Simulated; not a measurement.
**Geometry relaxation of Si₃N₄**

- system: Si₃N₄ (P6₃/m, 14 atoms in the cell)
- method: DFT PBE, scalar-relativistic, plane waves, PAW, no spin polarisation

The structure derives from an entry of the Crystallography Open Database. It belongs to a series of runs on one base structure; here: cell and atoms relaxed tightly for response.

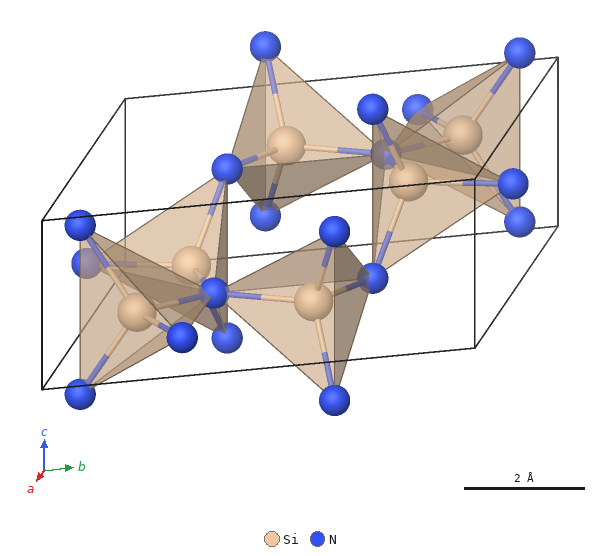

*The structure as given in the input (polyhedral view of the cell of the calculation, seen slightly off an axis; polyhedra are completed across the faces of the cell). An atom can appear more than once, as a periodic image.*

The input:
```yaml
crystal:
  lattice:
    - [7.6635952578, 0.0, 0.0]
    - [-3.8317976289, 6.6368681776, 0.0]
    - [0.0, 0.0, 2.9264558219]
  atoms:
    - { symbol: Si, position: [0.7689111968, 0.1750122962, 0.2489142072] }
    - { symbol: Si, position: [0.5938989006, 0.7689111968, 0.7489142072] }
    - { symbol: Si, position: [0.8249877038, 0.5938989006, 0.2489142072] }
    - { symbol: Si, position: [0.2310888032, 0.8249877038, 0.7489142072] }
    - { symbol: Si, position: [0.4061010994, 0.2310888032, 0.2489142072] }
    - { symbol: Si, position: [0.1750122962, 0.4061010994, 0.7489142072] }
    - { symbol: "N", position: [0.0308350293, 0.3300031426, 0.2489141078] }
    - { symbol: "N", position: [0.7008318867, 0.0308350293, 0.7489141078] }
    - { symbol: "N", position: [0.6699968574, 0.7008318867, 0.2489141078] }
    - { symbol: "N", position: [0.9691649707, 0.6699968574, 0.7489141078] }
    - { symbol: "N", position: [0.2991681133, 0.9691649707, 0.2489141078] }
    - { symbol: "N", position: [0.3300031426, 0.2991681133, 0.7489141078] }
    - { symbol: "N", position: [0.6666666667, 0.3333333333, 0.2489150549] }
    - { symbol: "N", position: [0.3333333333, 0.6666666667, 0.7489150549] }
basis:
  ecutwfc: 420
kpoints:
  mp_grid: { grid: [6, 6, 8] }
hamiltonian:
  xc: pbe
scf:
  occupations: { method: fixed }
output:
  forces: true
  stress: true
  eigenvalues: true
relax:
  adjacent_minimum: "off"
  f_tol: 0.001
  max_steps: 60
  cell: { stress_tol: 0.01 }
```

Run on 4 threads of Arm Neoverse V1, 24 GiB of memory available, shared host.

Run as:
```bash
dft run input.yaml --threads 4 --pin off --max-ram 12288MiB --backend cpu --events-out ev --progress --plain --runs-dir out
```

What the program printed:
```
Warning: the atoms were moved onto the symmetric positions of the space group found under crystal.symmetry.tolerance 1.0e-5 (fractional; no operation is sought that the atoms, as they stand in a round, miss by more than twice it, and no atom is moved by as much as it), and the run uses the moved positions. Before a round's move an operation carried an atom to 4.50e-6 Å from where it should land, the largest such distance. Atom 12 (counting from 0) moved farthest, by 2.25e-6 Å; the longest move in fractions of the cell, of whichever atom, is 0.07 of the tolerance, in 1 round. To run the atoms as typed, lower crystal.symmetry.tolerance until the operations that they miss are no longer found, or set crystal.symmetry.detect: false (a key that needs symmetry detection or time reversal refuses this as the deck is read). The positions used, in the order of the run's atom list: position: [0.7689111968, 0.1750122962, 0.2489142857]; position: [0.5938989006, 0.7689111968, 0.7489142857]; position: [0.8249877038, 0.5938989006, 0.2489142857]; position: [0.2310888032, 0.8249877038, 0.7489142857]; position: [0.4061010994, 0.2310888032, 0.2489142857]; position: [0.1750122962, 0.4061010994, 0.7489142857]; position: [0.0308350293, 0.3300031426, 0.24891428570000004]; position: [0.7008318867, 0.0308350293, 0.7489142857]; position: [0.6699968574, 0.7008318867, 0.24891428570000004]; position: [0.9691649707, 0.6699968574, 0.7489142857]; position: [0.2991681133, 0.9691649707, 0.24891428570000004]; position: [0.3300031426, 0.2991681133, 0.7489142857]; position: [0.6666666666666667, 0.3333333333333333, 0.2489142857]; position: [0.3333333333333333, 0.6666666666666667, 0.7489142857]; The lattice was moved too: crystal.lattice keeps the space group found at crystal.symmetry.tolerance 1.0e-5 only nearly: the operation that it misses by the most changes a squared length by the fraction 6.07e-12. The run uses the lattice that is a stretch of the typed one, with no rotation, onto the one that keeps every operation to a double's rounding (on a very oblique basis the stretch itself rounds by more); the deck's lattice vector that moved farthest moved by 1.34e-11 Å. To run the lattice as typed, set crystal.symmetry.detect: false, as for the atoms. crystal.lattice made exact, in Å and degrees: [[7.663595257813421, 0.0, 0.0], [-3.8317976289067106, 6.6368681775883775, 0.0], [0.0, 0.0, 2.9264558219]]. Pasted over the deck's crystal.lattice, beside positions in fractional coordinates, it runs the same cell (given as lengths and angles, that cell in the form's own orientation, a rigid turn of the misfit's size from the one run here, for which a checkpoint.post_process_only pass over this run's state can be refused: where this run relaxes nothing, give such a pass this deck's own crystal.lattice, as typed; behind a relaxation, as crystal.lattice, the state's own cell, identity.cell in its checkpoint.json), and a matrix so pasted ends this notice, except on a very skew basis of the lattice, where the rounding of the pasted numbers themselves can read as a misfit: the cell is then moved again, and that move is told again. The lattice as run is in this notice's lattice.as_run_ang field (Run.prep()["deck_notices"] in Python, the deck_notice line of an events file, deck_notices of dft run --dry-run=json, or deck_notices in record.json in the deck's checkpoint.write directory).
Engine: dft, aarch64-unknown-linux-gnu
Pseudopotentials: kind: paw
Pseudopotential: Si, paw, valence charge 4, recommended cutoff 420 eV (normal), Si.paw
Pseudopotential: N, paw, valence charge 5, recommended cutoff 420 eV (normal), N.paw
Functional definition: PBE
  parameter kappa = 0.804
  parameter beta = 0.06672455060314922
  exchange = pbe_x(kappa = kappa, mu = beta*pi^2/3)
  correlation = pbe_c(beta = beta)
Crystal: 14 atoms, lattice volume = 148.846 Å³
Basis set: ecut = 420 eV, 2907 PW (Γ), exchange–correlation on 108×108×40 points (8 copies of the dense FFT grid, shifted against one another)
Bands: 46, of which v1, the nominal top of the filled ones, is band 32 counted from 1 (31 counted from 0)
Symmetry: 12 space group operations
Space group: P63/m (ITA 176), of the structure as read, at distance tolerance 5.3e-5 Å
k-points: 40 of 288
Non-local potential: Si, projectors of the file, l = 0: 2, l = 1: 2, l = 2: 2
Non-local potential: N, projectors of the file, l = 0: 2, l = 1: 2, l = 2: 1
PAW form: soft (Blöchl's): semilocal exchange-correlation on the pseudo side does not see the compensation charge
PAW one-centre angular grid: Si, 110 points (default); XC on 64 Gauss nodes
PAW one-centre angular grid: N, 110 points (default); XC on 64 Gauss nodes
Initial density: superposition of atomic densities (neutral atoms: chi_scale 0, normalization atom), corrected by the library's trained network
Initial wavefunctions: pseudopotential atomic-orbital guess
Functional: x = pbe(κ = 0.804, μ = 0.2195149727645171), c = pbe(β = 0.06672455060314922)
SCF iter   1: F=—  HF=-6901.806582 eV  |F-HF|=—  |Δ(HF+E_count)|=         —  Δρ=1.51e-3  dr2=1.07e-3  ethr=1.77e-3  ⟨swp⟩=5.0  Hψ=7584  notcnv=0  defer=453
preconditioner: auto → Resta (q_TF=auto, 2.370 Å⁻¹)  ε∞=3.9  [insulator: Δε(μ)=4.272 eV  Ē_g=14.179 eV  n_scr=32 (ndim 8)  ℏωp=24.3 eV  f_vac=0.036  ε∞_Penn≈3.9]
SCF iter   2: F=—  HF=-6901.808775 eV  |F-HF|=—  |Δ(HF+E_count)|=   2.19e-3  Δρ=8.33e-4  dr2=3.60e-4  ethr=1.67e-6  ⟨swp⟩=3.0  Hψ=4035  notcnv=0  defer=475
SCF iter   3: F=—  HF=-6901.809619 eV  |F-HF|=—  |Δ(HF+E_count)|=   8.44e-4  Δρ=1.64e-4  dr2=2.78e-5  ethr=5.62e-7  ⟨swp⟩=2.0  Hψ=2883  notcnv=0  defer=475
SCF iter   4: F=—  HF=-6901.809528 eV  |F-HF|=—  |Δ(HF+E_count)|=   9.09e-5  Δρ=5.09e-5  dr2=3.70e-6  ethr=4.34e-8  ⟨swp⟩=2.0  Hψ=2569  notcnv=0  defer=427
SCF iter   5: F=—  HF=-6901.809531 eV  |F-HF|=—  |Δ(HF+E_count)|=   2.29e-6  Δρ=2.22e-5  dr2=9.24e-7  ethr=5.79e-9  ⟨swp⟩=2.5  Hψ=2898  notcnv=0  defer=427
SCF iter   6: F=-6901.809532 eV  HF=-6901.809532 eV  |F-HF|=8.30e-8  |Δ(HF+E_count)|=   8.72e-7  Δρ=6.95e-6  dr2=9.90e-8  ethr=1.56e-10  ⟨swp⟩=14.9  Hψ=12570  notcnv=0
SCF 1 converged in 6 iterations: F = -6901.809532 eV  dr2 = 9.90e-8
  greatest PAW one-centre occupation: 0.790 electrons in one spin orbital (limit 2), on the N atom at site 13 (counted from 0), in its partial waves of l = 0
relax step   1: F+E_penalty+E_count = -6901.80953163 eV  Δ(F+E_penalty+E_count) = +0.000e0 eV  max|allowed force component| = 1.788e-4 eV/Å  Δτ_max = 0.0000 Å  P = +0.003 GPa  Ω = 148.846 Å³  (6 SCF iters, dr2 threshold 1.00e-7 eV, accepted)
Initial density: handed on by an earlier stage of this run
Initial wavefunctions: pseudopotential atomic-orbital guess (no wavefunctions were taken with the density)
iter 1 solved again at ethr=6.68e-8 eV; its pass at ethr=3.10e-3 eV (dr2=4.27e-5 eV) is discarded
SCF iter   1: F=—  HF=-6901.809630 eV  |F-HF|=—  |Δ(HF+E_count)|=         —  Δρ=7.56e-6  dr2=9.97e-8  ethr=6.68e-8  ⟨swp⟩=4.0  Hψ=12689  notcnv=0  defer=475
preconditioner: auto → Resta (q_TF=auto, 2.370 Å⁻¹)  ε∞=3.9  [insulator: Δε(μ)=4.273 eV  Ē_g=14.179 eV  n_scr=32 (ndim 8)  ℏωp=24.3 eV  f_vac=0.037  ε∞_Penn≈3.9]
SCF iter   2: F=—  HF=-6901.809532 eV  |F-HF|=—  |Δ(HF+E_count)|=   9.84e-5  Δρ=3.49e-6  dr2=3.46e-8  ethr=1.56e-10  ⟨swp⟩=3.4  Hψ=3703  notcnv=0  defer=463
SCF iter   3: F=—  HF=-6901.809532 eV  |F-HF|=—  |Δ(HF+E_count)|=   4.61e-8  Δρ=1.87e-6  dr2=1.37e-8  ethr=5.40e-11  ⟨swp⟩=2.1  Hψ=2096  notcnv=0  defer=463
SCF iter   4: F=—  HF=-6901.809532 eV  |F-HF|=—  |Δ(HF+E_count)|=   2.92e-8  Δρ=8.87e-7  dr2=8.96e-10  ethr=2.14e-11  ⟨swp⟩=2.1  Hψ=2751  notcnv=0  defer=463
SCF iter   5: F=—  HF=-6901.809532 eV  |F-HF|=—  |Δ(HF+E_count)|=  4.04e-10  Δρ=4.50e-7  dr2=1.22e-10  ethr=1.40e-12  ⟨swp⟩=2.0  Hψ=2668  notcnv=0  defer=463
SCF iter   6: F=—  HF=-6901.809532 eV  |F-HF|=—  |Δ(HF+E_count)|=  1.16e-10  Δρ=8.56e-8  dr2=9.96e-12  ethr=1.00e-12  ⟨swp⟩=1.1  Hψ=1636  notcnv=0  defer=463
SCF iter   7: F=-6901.809532 eV  HF=-6901.809532 eV  |F-HF|=0.00e0  |Δ(HF+E_count)|=  1.82e-12  Δρ=2.17e-8  dr2=3.32e-13  ethr=1.00e-12  ⟨swp⟩=17.6  Hψ=12820  notcnv=0
SCF 2 converged in 7 iterations: F = -6901.809532 eV  dr2 = 3.32e-13
relax step   2: F+E_penalty+E_count = -6901.80953168 eV  Δ(F+E_penalty+E_count) = -4.910e-8 eV  max|allowed force component| = 2.266e-4 eV/Å  Δτ_max = 0.0000 Å  P = +0.003 GPa  Ω = 148.846 Å³  stress off target by 3.68e-3 GPa  SCF on the basis re-selected at this cell (its energy is not comparable with the rows above)  (7 SCF iters)
```

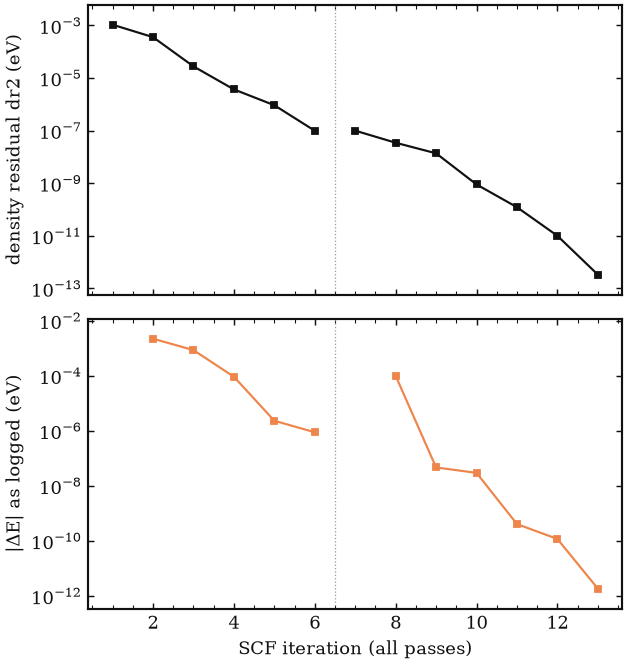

*Convergence of the self-consistent field: density residual dr2 and size of the energy change against the SCF iteration. The dotted lines part the SCF passes of the relaxation: geometry steps, rejected trials and re-solves on a re-selected basis.*

The passes take 6 and 7 iterations.

```
basis re-selected at this cell: Δ(F+E_penalty+E_count) = -4.910e-8 eV, ΔP = +0.000 GPa vs the last step (what re-selecting the basis moved, of the pressure what is left beyond the Pulay correction that the steps carried, after the strain that the cell walked since its last selection, with what the two solves' SCF thresholds leave and, on support functions, any second-order correction that the steps lacked; it is no measure of the basis error at this ecutwfc). This SCF's stress stands 3.68e-3 GPa from its target on what of the cell is left free (relax.cell.stress_tol is 1.00e-2 GPa) and its largest allowed force component is 2.27e-4 eV/Å (relax.f_tol is 1.00e-3 eV/Å): within both
SCF converged after 7 iterations
Free energy (F): -6901.809532 eV
Harris-Foulkes:  -6901.809532 eV  (|F-HF|=0.00e0)
Internal energy: -6901.809532 eV  (E = F + TS)
E sigma→0 (E₀):  -6901.809532 eV
Fermi energy:    8.010163 eV
--- Per-component energies (eV) ---
  E_band       = 50.676305
  E_kinetic    = 1346.415800
  E_local      = -2166.777274  (includes V_loc(G=0)·N_el)
  E_nonlocal   = 508.094590
  E_hartree    = 723.209523
  E_xc         = -825.421768
  E_vxc        = -910.062908  (∫ρ·V_xc dr)
  E_paw        = -4099.824182  (= ΣΔE_a)
  E_vpaw       = -173.413789  (= ΣTr[D̂ρ^β])
  E_aug_tail   = 0.000832  (compensation charges beyond the density's cutoff)
  E_ewald      = -2387.507052
  E_smearing   = -0.000000  (= −TS)
  E_closure    = -0.000000  (closes the sum)
  Σ components = -6901.809532   (vs F -6901.809532, Δ=0.00e0)
--- Forces (eV/Å), atoms counted from 1 ---
  atom   1  Si     0.00017825    -0.00014455     0.00000000
  atom   2  Si     0.00021431     0.00008210     0.00000000
  atom   3  Si     0.00003606     0.00022665     0.00000000
  atom   4  Si    -0.00017825     0.00014455     0.00000000
  atom   5  Si    -0.00021431    -0.00008210     0.00000000
  atom   6  Si    -0.00003606    -0.00022665     0.00000000
  atom   7  N      0.00002037    -0.00014534     0.00000000
  atom   8  N      0.00013606    -0.00005503     0.00000000
  atom   9  N      0.00011569     0.00009031     0.00000000
  atom  10  N     -0.00002037     0.00014534     0.00000000
  atom  11  N     -0.00013606     0.00005503     0.00000000
  atom  12  N     -0.00011569    -0.00009031     0.00000000
  atom  13  N      0.00000000     0.00000000     0.00000000
  atom  14  N     -0.00000000    -0.00000000     0.00000000
  max |Σ_I F_I| component: 3.51e-18 eV/Å
--- Stress (GPa, compression-positive) ---
        0.003678       0.000000       0.000000
       -0.000000       0.003678       0.000000
        0.000000       0.000000       0.002165
  P = ⅓ Tr σ = 0.0032 GPa (0.032 kbar)
--- Band table (eV; the first three rows and the last of 40) ---
  k-point 0: bands = ["-10.0383", "-8.6191", "-8.6191", "-7.9904", "-7.8495", "-7.8495", "-6.6382", "-6.3388", "-0.0106", "-0.0106", "0.0705", "0.7452", "0.7452", "2.2804", "2.2804", "3.1606", "3.5019", "4.0196", "4.0196", "4.1714", "4.1714", "4.7380", "4.7380", "4.7810", "5.2615", "6.5035", "6.5035", "6.7635", "6.7635", "7.5752", "7.6292", "7.8312", "12.2833", "12.5975", "12.8069", "12.8069", "13.0985", "13.0985", "13.8644", "15.3268", "15.8484", "15.8484", "16.6103", "17.4084", "17.4084", "17.6523"]
  k-point 1: bands = ["-9.8543", "-8.4536", "-8.4536", "-7.8631", "-7.7078", "-7.7078", "-6.5673", "-6.3137", "0.0072", "0.0072", "0.1909", "0.7702", "0.7702", "2.3429", "2.3429", "2.7417", "3.1601", "3.4990", "3.4990", "3.5699", "3.5699", "4.5476", "4.6541", "4.6541", "4.6931", "6.4659", "6.4659", "6.7939", "6.7939", "6.9640", "7.1426", "8.0102", "13.2404", "13.4023", "13.6577", "13.6577", "13.6640", "13.6640", "14.1744", "15.4007", "15.6653", "15.6653", "16.9522", "16.9746", "16.9746", "17.1254"]
  k-point 2: bands = ["-9.3244", "-7.9918", "-7.9918", "-7.5306", "-7.3356", "-7.3356", "-6.4037", "-6.3179", "-0.2228", "-0.2228", "0.5063", "0.5081", "0.5081", "1.4095", "2.3057", "2.3057", "2.5847", "2.6281", "2.6281", "3.0495", "3.0495", "3.5018", "4.4893", "4.5925", "4.5925", "5.8743", "6.3734", "6.3734", "6.4719", "6.7309", "6.7309", "7.9618", "13.6157", "13.6157", "14.4730", "14.6622", "14.6622", "14.8983", "15.1040", "15.6169", "15.6169", "15.8216", "15.8220", "15.8220", "16.3153", "16.8304"]
  k-point 39: bands = ["-7.5705", "-7.5705", "-6.9937", "-6.9937", "-6.9734", "-6.9734", "-6.3357", "-6.3357", "-1.0372", "-1.0372", "-0.4268", "-0.4268", "-0.1778", "-0.1778", "1.6093", "1.6093", "1.9129", "1.9129", "3.2401", "3.2401", "3.4995", "3.4995", "3.7078", "3.7078", "5.3194", "5.3194", "6.1723", "6.1723", "6.6557", "6.6557", "6.9422", "6.9422", "12.9393", "12.9393", "13.8105", "13.8105", "14.0505", "14.0505", "14.3740", "14.3740", "14.5410", "14.5410", "15.5826", "15.5826", "16.9279", "16.9279"]
--- Relaxed structure (1 steps of the walk, 1 accepted, 1 SCFs on fresh bases) ---
  F+E_penalty+E_count = -6901.80953168 eV   max|allowed force component| = 2.266e-4 eV/Å   (the final SCF, on the basis selected at the relaxed cell)
  cell:  # Å, volume = 148.8462 Å³
    - [7.663595257813421, 0.0, 0.0]
    - [-3.8317976289067106, 6.6368681775883775, 0.0]
    - [0.0, 0.0, 2.9264558219]
  atoms:
    - { symbol: Si, position: [0.7689111968, 0.1750122962, 0.24891428569999996] }
    - { symbol: Si, position: [0.5938989006, 0.7689111968, 0.7489142856999998] }
    - { symbol: Si, position: [0.8249877038, 0.5938989005999998, 0.24891428569999996] }
    - { symbol: Si, position: [0.23108880319999997, 0.8249877037999999, 0.7489142856999998] }
    - { symbol: Si, position: [0.40610109939999994, 0.23108880319999997, 0.24891428569999996] }
    - { symbol: Si, position: [0.17501229619999997, 0.40610109939999994, 0.7489142856999998] }
    - { symbol: N, position: [0.030835029299999955, 0.33000314259999997, 0.24891428570000002] }
    - { symbol: N, position: [0.7008318866999999, 0.030835029299999994, 0.7489142856999998] }
    - { symbol: N, position: [0.6699968574, 0.7008318866999999, 0.24891428570000002] }
    - { symbol: N, position: [0.9691649706999999, 0.6699968573999999, 0.7489142856999998] }
    - { symbol: N, position: [0.2991681132999999, 0.9691649706999999, 0.24891428570000002] }
    - { symbol: N, position: [0.33000314259999997, 0.2991681132999999, 0.7489142856999998] }
    - { symbol: N, position: [0.6666666666666667, 0.33333333333333326, 0.24891428569999996] }
    - { symbol: N, position: [0.33333333333333326, 0.6666666666666666, 0.7489142856999998] }
```

Trajectory as extended XYZ (Å, eV, eV/Å), 2 frames, from step=1 to step=2:
```
14
Lattice="7.6636 0.0000 0.0000 -3.8318 6.6369 0.0000 0.0000 0.0000 2.9265" Properties=species:S:1:pos:R:3:forces:R:3 step=1 energy=-6901.80953 pressure_GPa=0.00
Si    5.2220    1.1615    0.7284    0.0001  -0.0001   0.0000
Si    1.6051    5.1032    2.1917    0.0002   0.0000   0.0000
Si    4.0467    3.9416    0.7284    0.0001   0.0002   0.0000
Si   -1.3902    5.4753    2.1917   -0.0001   0.0001   0.0000
Si    2.2267    1.5337    0.7284   -0.0002   0.0000   0.0000
Si   -0.2149    2.6952    2.1917   -0.0001  -0.0002   0.0000
N    -1.0282    2.1902    0.7284    0.0000  -0.0001   0.0000
N     5.2527    0.2046    2.1917    0.0001   0.0000   0.0000
N     2.4491    4.6513    0.7284    0.0000   0.0001   0.0000
N     4.8600    4.4467    2.1917    0.0000   0.0001   0.0000
N    -1.4209    6.4322    0.7284   -0.0001   0.0000   0.0000
N     1.3827    1.9855    2.1917    0.0000  -0.0001   0.0000
N     3.8318    2.2123    0.7284    0.0000   0.0000   0.0000
N     0.0000    4.4246    2.1917    0.0000   0.0000   0.0000
14
Lattice="7.6636 0.0000 0.0000 -3.8318 6.6369 0.0000 0.0000 0.0000 2.9265" Properties=species:S:1:pos:R:3:forces:R:3 step=2 energy=-6901.80953 pressure_GPa=0.00
Si    5.2220    1.1615    0.7284    0.0002  -0.0001   0.0000
Si    1.6051    5.1032    2.1917    0.0002   0.0001   0.0000
Si    4.0467    3.9416    0.7284    0.0000   0.0002   0.0000
Si   -1.3902    5.4753    2.1917   -0.0002   0.0001   0.0000
Si    2.2267    1.5337    0.7284   -0.0002  -0.0001   0.0000
Si   -0.2149    2.6952    2.1917    0.0000  -0.0002   0.0000
N    -1.0282    2.1902    0.7284    0.0000  -0.0001   0.0000
N     5.2527    0.2046    2.1917    0.0001  -0.0001   0.0000
N     2.4491    4.6513    0.7284    0.0001   0.0001   0.0000
N     4.8600    4.4467    2.1917    0.0000   0.0001   0.0000
N    -1.4209    6.4322    0.7284   -0.0001   0.0001   0.0000
N     1.3827    1.9855    2.1917   -0.0001  -0.0001   0.0000
N     3.8318    2.2123    0.7284    0.0000   0.0000   0.0000
N     0.0000    4.4246    2.1917    0.0000   0.0000   0.0000
```

Results in brief:

| quantity | value |
| --- | --- |
| outcome | converged |
| space group (tolerance 0.01 Å) | P6₃/m (176) |
| electrons treated | 64 |
| free energy | −6901.8095 eV |
| Fermi energy | 8.010 eV |
| gap on the k-point mesh | 4.27 eV |
| pressure | 0.00 GPa |
| final volume | 148.85 Å³ |
| largest force (length of the vector) at the end | under 0.001 eV/Å |
| final cell | a = 7.664 Å, b = 7.664 Å, c = 2.926 Å, α = 90.00°, β = 90.00°, γ = 120.00° |
| wall time | 13 s (CPU time 49 s) |
| peak memory | 0.62 GiB |

Warnings of the run: the structure was made exactly symmetric.
